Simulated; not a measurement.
**CrAu₄: geometry relaxation (part 1 of 3)**

- system: CrAu₄ (I4/m, 5 atoms in the cell)
- method: DFT PBEsol, scalar-relativistic, plane waves, PAW, spin-polarised

The structure derives from a Materials Project entry. Figures and captions count atoms from 1; the log counts them from 0 in places.

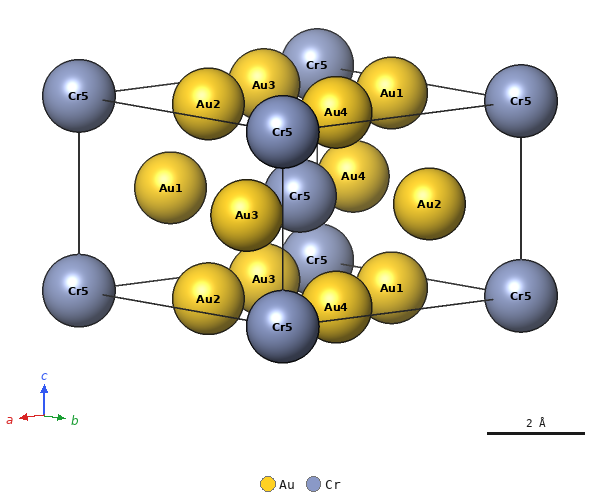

**Figure 1.** The starting structure (spheres-only view of the cell 2 times as large as that of the calculation, set on its symmetry axes, seen at an oblique angle; atoms are numbered from 1 in the order of the input). An atom can appear more than once, as a periodic image.

Summary

```json
{"quantity": "outcome", "value": "converged"}
{"quantity": "space group (tolerance 0.01 Å)", "value": "I4/m (87)"}
{"quantity": "electrons treated", "value": "90"}
{"quantity": "free energy", "value": "−55377.2956 eV"}
{"quantity": "Fermi energy", "value": "19.707 eV"}
{"quantity": "gap on the k-point mesh", "value": "none (metallic)"}
{"quantity": "net moment of the cell", "value": "3.63 μB"}
{"quantity": "integrated absolute moment", "value": "3.87 μB"}
{"quantity": "pressure", "value": "0.01 GPa"}
{"quantity": "final volume", "value": "82.27 Å³"}
{"quantity": "largest force (length of the vector) at the end", "value": "0.003 eV/Å"}
{"quantity": "final cell", "value": "a = 4.954 Å, b = 4.954 Å, c = 4.954 Å, α = 99.43°, β = 99.43°, γ = 132.25°"}
{"quantity": "hardware", "value": "4 threads of Intel Xeon @ 2.90GHz (Ice Lake), 32 GiB of memory available, shared host"}
{"quantity": "wall time", "value": "68 s (CPU time 4.3 min)"}
{"quantity": "peak memory", "value": "0.87 GiB"}
```

Spin–orbit coupling is left out, which matters for Au.

Input
```yaml
crystal:
  lattice:
    - [-3.2534086058, 3.2534086058, 2.0445709821]
    - [3.2534086058, -3.2534086058, 2.0445709821]
    - [3.2534086058, 3.2534086058, -2.0445709821]
  atoms:
    - { symbol: Au, position: [0.39757054, 0.2031955, 0.60076604] }
    - { symbol: Au, position: [0.60242946, 0.7968045, 0.39923396] }
    - { symbol: Au, position: [0.7968045, 0.39757054, 0.19437504] }
    - { symbol: Au, position: [0.2031955, 0.60242946, 0.80562496] }
    - { symbol: Cr, position: [0.0, 0.0, 0.0], spin: 2.0 }
basis:
  ecutwfc: 420
  ecutrho_ratio: 4
kpoints:
  mp_grid: { grid: [8, 8, 8] }
hamiltonian:
  xc: pbesol
scf:
  occupations: { method: gaussian, width: 0.05 }
output:
  forces: true
  stress: true
  eigenvalues: true
  populations: true
magnetization:
  spin_polarized: true
relax:
  f_tol: 0.01
  max_steps: 60
  cell: { stress_tol: 0.04 }
```

Command:
```bash
dft run input.yaml --threads 4 --pin off --max-ram 7168MiB --backend cpu --events-out ev --progress --plain --runs-dir out
```

What the program printed
```
Engine: dft, x86_64-unknown-linux-gnu
Pseudopotentials: kind: paw
Pseudopotential: Au, paw, valence charge 19, recommended cutoff 420 eV (normal), Au.paw
Pseudopotential: Cr, paw, valence charge 14, recommended cutoff 420 eV (normal), Cr.paw
Functional definition: PBEsol
  exchange = pbesol_x
  correlation = pbesol_c
Crystal: 5 atoms, lattice volume = 86.564 Å³
Basis set: ecut = 420 eV, 1703 PW (Γ), exchange–correlation on 72×72×72 points (8 copies of the dense FFT grid, shifted against one another)
Bands: 56, of which v1, the nominal top of the filled ones, is band 45 counted from 1 (44 counted from 0)
Symmetry: 8 space group operations
Space group: I4/m (ITA 87), of the structure as read, at distance tolerance 4.4e-5 Å
Magnetic group: BNS 87.75 (UNI 735), of the structure as read, at distance tolerance 4.4e-5 Å
k-points: 78 of 512
Non-local potential: Au, projectors of the file, l = 0: 3, l = 1: 2, l = 2: 2, l = 3: 1
Non-local potential: Cr, projectors of the file, l = 0: 3, l = 1: 2, l = 2: 3, l = 3: 1
PAW form: soft (Blöchl's): semilocal exchange-correlation on the pseudo side does not see the compensation charge
PAW frozen core: Au, regenerated for the run's functional, and the local potential with it (the file was generated under x = pbe(κ = 0.804, μ = 0.2195149727645171), c = pbe(β = 0.06672455060314922))
PAW frozen core: Cr, regenerated for the run's functional, and the local potential with it (the file was generated under x = pbe(κ = 0.804, μ = 0.2195149727645171), c = pbe(β = 0.06672455060314922))
PAW one-centre angular grid: Au, 590 points (default); XC on 64 Gauss nodes
PAW one-centre angular grid: Cr, 590 points (default); XC on 64 Gauss nodes
Initial density: superposition of atomic densities (chi_scale 0.1, normalization cell, long waves kept (reshape's long-wave potential 0.00 eV rms))
Starting moments: Σ|m| = 2 μB on 1 of 5 sites
Initial wavefunctions: pseudopotential atomic-orbital guess
Functional: x = pbesol(κ = 0.804, μ = 0.12345679012345678), c = pbesol(β = 0.046)
SCF iter   1: F=—  HF=-55381.942588 eV  |F-HF|=—  |Δ(HF+E_count)|=         —  Δρ=8.21e-2 (↑8.21e-2 ↓7.13e-2)  dr2=3.07e1  dr2_m=4.88e-1  M=2.669 μB ∫|m|=2.720 μB  β_m=0.30  ethr=3.10e-3  ⟨swp⟩=5.0  Hψ=27144  notcnv=0  defer=81
Mixer restart at iter 1: flushing history
preconditioner: auto → Kerker (q_TF=auto, 2.746 Å⁻¹)  [metal: Δε(μ)=0.005 eV  Ē_g=7.959 eV  σ=0.050 eV  W_gap=0.06  n_scr=36 (ndim 8)  ℏωp=28.2 eV  f_vac=0.000  D(μ)=5.29/eV (n_scr^D=54)]
spin=Collinear: Kerker preconditioning applied to the charge; magnetization (m = ρ↑ − ρ↓) channel mixes plain (no charge-response kernel on spin).
SCF iter   2: F=—  HF=-55378.449130 eV  |F-HF|=—  |Δ(HF+E_count)|=    3.49e0  Δρ=4.33e-2 (↑4.33e-2 ↓4.21e-2)  dr2=9.30e0  dr2_m=2.94e-1  M=2.726 μB ∫|m|=2.821 μB  β_m=0.45  ethr=3.10e-3  ⟨swp⟩=2.1  Hψ=14576  notcnv=0  defer=645
SCF iter   3: F=—  HF=-55376.607708 eV  |F-HF|=—  |Δ(HF+E_count)|=    1.84e0  Δρ=2.13e-2 (↑1.88e-2 ↓2.13e-2)  dr2=5.91e-1  dr2_m=2.40e-1  M=2.961 μB ∫|m|=3.150 μB  β_m=0.62  ethr=3.10e-3  ⟨swp⟩=2.1  Hψ=14066  notcnv=0  defer=648
SCF iter   4: F=—  HF=-55376.938652 eV  |F-HF|=—  |Δ(HF+E_count)|=   3.31e-1  Δρ=1.74e-2 (↑6.69e-3 ↓1.74e-2)  dr2=1.67e-1  dr2_m=9.86e-2  M=3.285 μB ∫|m|=3.506 μB  β_m=0.80  ethr=6.57e-4  ⟨swp⟩=2.6  Hψ=15107  notcnv=0  defer=651
SCF iter   5: F=—  HF=-55377.183562 eV  |F-HF|=—  |Δ(HF+E_count)|=         —  Δρ=1.32e-2 (↑1.32e-2 ↓5.84e-3)  dr2=4.88e-2  dr2_m=6.51e-2  M=3.731 μB ∫|m|=3.967 μB  β_m=0.80  ethr=1.85e-4  ⟨swp⟩=2.2  Hψ=15337  notcnv=0  defer=648
Mixer restart at iter 5: flushing history
SCF iter   6: F=—  HF=-55377.198537 eV  |F-HF|=—  |Δ(HF+E_count)|=   1.50e-2  Δρ=1.78e-3 (↑1.78e-3 ↓1.07e-3)  dr2=3.71e-3  dr2_m=3.53e-4  M=3.704 μB ∫|m|=3.938 μB  β_m=0.76  ethr=5.42e-5  ⟨swp⟩=2.0  Hψ=16915  notcnv=0  defer=642
SCF iter   7: F=—  HF=-55377.195240 eV  |F-HF|=—  |Δ(HF+E_count)|=   3.30e-3  Δρ=3.54e-3 (↑3.54e-3 ↓5.91e-4)  dr2=1.00e-2  dr2_m=2.74e-3  M=3.741 μB ∫|m|=3.980 μB  β_m=0.76  ethr=4.12e-6  ⟨swp⟩=2.0  Hψ=16211  notcnv=0  defer=642
SCF iter   8: F=—  HF=-55377.195244 eV  |F-HF|=—  |Δ(HF+E_count)|=   3.12e-6  Δρ=3.39e-4 (↑2.90e-4 ↓3.39e-4)  dr2=2.46e-4  dr2_m=2.97e-5  M=3.731 μB ∫|m|=3.969 μB  β_m=0.88  ethr=4.12e-6  ⟨swp⟩=2.0  Hψ=16166  notcnv=0  defer=642
SCF iter   9: F=—  HF=-55377.195215 eV  |F-HF|=—  |Δ(HF+E_count)|=   2.86e-5  Δρ=2.20e-4 (↑2.20e-4 ↓8.02e-5)  dr2=2.87e-5  dr2_m=1.07e-5  M=3.728 μB ∫|m|=3.965 μB  β_m=0.94  ethr=2.74e-7  ⟨swp⟩=2.0  Hψ=15649  notcnv=0  defer=642
SCF iter  10: F=—  HF=-55377.195234 eV  |F-HF|=—  |Δ(HF+E_count)|=   1.87e-5  Δρ=1.03e-4 (↑1.03e-4 ↓3.22e-5)  dr2=1.68e-5  dr2_m=1.61e-6  M=3.728 μB ∫|m|=3.965 μB  β_m=0.97  ethr=3.19e-8  ⟨swp⟩=2.1  Hψ=12746  notcnv=0  defer=642
SCF iter  11: F=—  HF=-55377.195232 eV  |F-HF|=—  |Δ(HF+E_count)|=   1.13e-6  Δρ=7.78e-6 (↑7.78e-6 ↓6.87e-6)  dr2=2.40e-7  dr2_m=8.56e-9  M=3.728 μB ∫|m|=3.966 μB  β_m=0.98  ethr=1.87e-8  ⟨swp⟩=1.6  Hψ=9133  notcnv=0  defer=642
SCF iter  12: F=—  HF=-55377.195232 eV  |F-HF|=—  |Δ(HF+E_count)|=   1.99e-8  Δρ=1.60e-6 (↑1.60e-6 ↓1.39e-6)  dr2=6.46e-9  dr2_m=8.10e-11  M=3.728 μB ∫|m|=3.966 μB  β_m=0.99  ethr=2.67e-10  ⟨swp⟩=2.3  Hψ=12785  notcnv=0  defer=642
SCF iter  13: F=-55377.195232 eV  HF=-55377.195232 eV  |F-HF|=1.86e-9  |Δ(HF+E_count)|=  5.82e-10  Δρ=9.61e-7 (↑9.61e-7 ↓4.78e-7)  dr2=2.17e-9  dr2_m=1.10e-10  M=3.728 μB ∫|m|=3.966 μB  ethr=7.18e-12  ⟨swp⟩=7.6  Hψ=32688  notcnv=0
SCF 1 converged in 13 iterations: F = -55377.195232 eV  dr2 = 2.17e-9
  greatest PAW one-centre occupation: 1.001 electrons in one spin orbital (limit 2), on the Au atom at site 3 (counted from 0), in its partial waves of l = 0
relax step   1: F+E_penalty+E_count = -55377.19523249 eV  Δ(F+E_penalty+E_count) = +0.000e0 eV  max|allowed force component| = 7.316e-3 eV/Å  Δτ_max = 0.0000 Å  P = -7.063 GPa  Ω = 86.564 Å³  (13 SCF iters, dr2 threshold 1.00e-7 eV, accepted)
Crystal: 5 atoms, lattice volume = 74.452 Å³
Basis set: ecut = 420 eV, 1423 PW (Γ), exchange–correlation on 72×72×72 points (8 copies of the dense FFT grid, shifted against one another)
Initial density: handed on by an earlier stage of this run
Starting moments: Σ|m| = 2 μB on 1 of 5 sites; this step starts from the density that it was given
Initial wavefunctions: those handed on with the density
iter 1 solved again at ethr=5.58e-4 eV; its pass at ethr=3.10e-3 eV (dr2=5.02e-1 eV) is discarded
SCF iter   1: F=—  HF=-55376.975253 eV  |F-HF|=—  |Δ(HF+E_count)|=         —  Δρ=1.58e-2 (↑1.32e-2 ↓1.58e-2)  dr2=5.09e-1  dr2_m=7.69e-2  M=3.278 μB ∫|m|=3.510 μB  β_m=0.30  ethr=5.58e-4  ⟨swp⟩=1.9  Hψ=37355  notcnv=0
preconditioner: auto → Kerker (q_TF=auto, 2.816 Å⁻¹)  [metal: Δε(μ)=0.002 eV  Ē_g=10.126 eV  σ=0.050 eV  W_gap=0.02  n_scr=32 (ndim 8)  ℏωp=30.4 eV  f_vac=0.000  D(μ)=2.35/eV (n_scr^D=16)]
spin=Collinear: Kerker preconditioning applied to the charge; magnetization (m = ρ↑ − ρ↓) channel mixes plain (no charge-response kernel on spin).
SCF iter   2: F=—  HF=-55376.903449 eV  |F-HF|=—  |Δ(HF+E_count)|=   7.18e-2  Δρ=1.05e-2 (↑8.27e-3 ↓1.05e-2)  dr2=2.87e-1  dr2_m=2.81e-2  M=3.311 μB ∫|m|=3.548 μB  β_m=0.59  ethr=5.58e-4  ⟨swp⟩=2.0  Hψ=10045  notcnv=0  defer=1
SCF iter   3: F=—  HF=-55376.832611 eV  |F-HF|=—  |Δ(HF+E_count)|=   7.08e-2  Δρ=2.64e-3 (↑2.64e-3 ↓1.85e-3)  dr2=2.15e-2  dr2_m=3.82e-4  M=3.351 μB ∫|m|=3.596 μB  β_m=0.74  ethr=3.19e-4  ⟨swp⟩=2.4  Hψ=13908  notcnv=0  defer=30
SCF iter   4: F=—  HF=-55376.829078 eV  |F-HF|=—  |Δ(HF+E_count)|=   3.53e-3  Δρ=1.07e-3 (↑1.07e-3 ↓7.02e-4)  dr2=2.04e-3  dr2_m=3.20e-4  M=3.358 μB ∫|m|=3.603 μB  β_m=0.71  ethr=2.39e-5  ⟨swp⟩=2.0  Hψ=15453  notcnv=0  defer=495
SCF iter   5: F=—  HF=-55376.828770 eV  |F-HF|=—  |Δ(HF+E_count)|=   3.07e-4  Δρ=1.38e-3 (↑1.38e-3 ↓3.68e-4)  dr2=1.84e-3  dr2_m=2.72e-4  M=3.333 μB ∫|m|=3.579 μB  β_m=0.85  ethr=2.26e-6  ⟨swp⟩=2.0  Hψ=11901  notcnv=0  defer=496
SCF iter   6: F=—  HF=-55376.829190 eV  |F-HF|=—  |Δ(HF+E_count)|=   4.20e-4  Δρ=4.83e-4 (↑4.83e-4 ↓1.57e-4)  dr2=2.61e-4  dr2_m=2.55e-5  M=3.336 μB ∫|m|=3.581 μB  β_m=0.92  ethr=2.04e-6  ⟨swp⟩=1.8  Hψ=9219  notcnv=0  defer=495
SCF iter   7: F=—  HF=-55376.829204 eV  |F-HF|=—  |Δ(HF+E_count)|=   1.38e-5  Δρ=1.85e-4 (↑1.85e-4 ↓5.02e-5)  dr2=3.26e-5  dr2_m=6.34e-6  M=3.341 μB ∫|m|=3.585 μB  β_m=0.96  ethr=2.90e-7  ⟨swp⟩=2.0  Hψ=15000  notcnv=0  defer=497
SCF iter   8: F=—  HF=-55376.829199 eV  |F-HF|=—  |Δ(HF+E_count)|=   4.91e-6  Δρ=8.51e-5 (↑8.51e-5 ↓2.07e-5)  dr2=8.59e-6  dr2_m=1.43e-6  M=3.340 μB ∫|m|=3.585 μB  β_m=0.98  ethr=3.62e-8  ⟨swp⟩=1.4  Hψ=8869  notcnv=0  defer=498
SCF iter   9: F=—  HF=-55376.829197 eV  |F-HF|=—  |Δ(HF+E_count)|=   1.55e-6  Δρ=6.34e-6 (↑6.34e-6 ↓4.52e-6)  dr2=7.98e-8  dr2_m=7.91e-9  M=3.339 μB ∫|m|=3.584 μB  β_m=0.99  ethr=9.54e-9  ⟨swp⟩=1.5  Hψ=8972  notcnv=0  defer=498
SCF iter  10: F=-55376.829197 eV  HF=-55376.829197 eV  |F-HF|=8.49e-8  |Δ(HF+E_count)|=   2.54e-8  Δρ=6.41e-6 (↑6.41e-6 ↓2.89e-6)  dr2=9.27e-8  dr2_m=2.87e-9  M=3.339 μB ∫|m|=3.584 μB  ethr=8.87e-11  ⟨swp⟩=5.7  Hψ=30028  notcnv=0
SCF 2 converged in 10 iterations: F = -55376.829197 eV  dr2 = 9.27e-8
relax step   2: F+E_penalty+E_count = -55376.82919741 eV  Δ(F+E_penalty+E_count) = +3.660e-1 eV  max|allowed force component| = 3.375e-1 eV/Å  Δτ_max = 0.0155 Å  P = +21.011 GPa  Ω = 74.452 Å³  energy of the carried Pulay correction = +3.660e-3 eV  (10 SCF iters, dr2 threshold 5.00e-7 eV, rejected (line search))
Crystal: 5 atoms, lattice volume = 83.161 Å³
Basis set: ecut = 420 eV, 1631 PW (Γ), exchange–correlation on 72×72×72 points (8 copies of the dense FFT grid, shifted against one another)
iter 1 solved again at ethr=3.72e-4 eV; its pass at ethr=3.10e-3 eV (dr2=3.35e-1 eV) is discarded
```
